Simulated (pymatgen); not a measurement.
# What a change of the lattice constants does to the lines of GaN

GaN, cubic, space group F4̄3m (No. 216), with a = 4.507 Å (computed by DFT). Kinematic patterns for Co Kα₁ radiation (1.7890 Å), computed for this cell and for copies with all axes scaled by −1.0 % and +1.0 %.

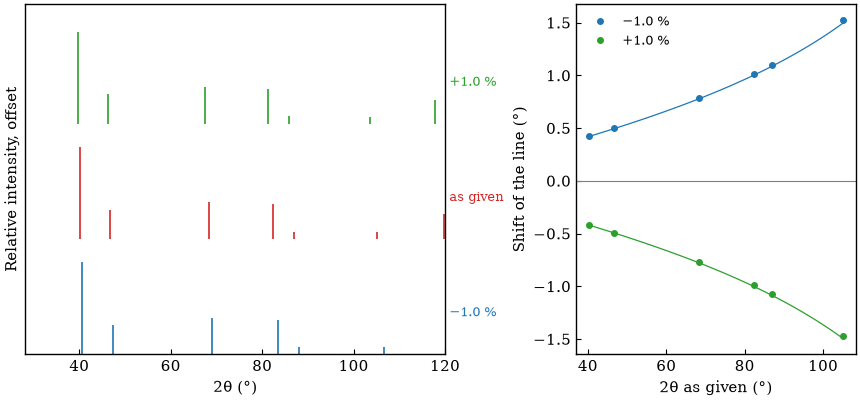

When every axis shrinks by 1.0 %, (111) at 40.21° moves by 0.42° and (400) at 105.09° by 1.52°. Differentiating Bragg's law gives Δ(2θ) = −2 tan θ · Δd/d (the curves on the right), so the same strain shifts lines at high angles most. That's why lattice constants are best taken from them.

Wall times of the underlying runs (pymatgen, X-ray powder pattern, GaN): 2 runs, 1.4 s each, on 1 thread of Arm Neoverse V1, shared host.
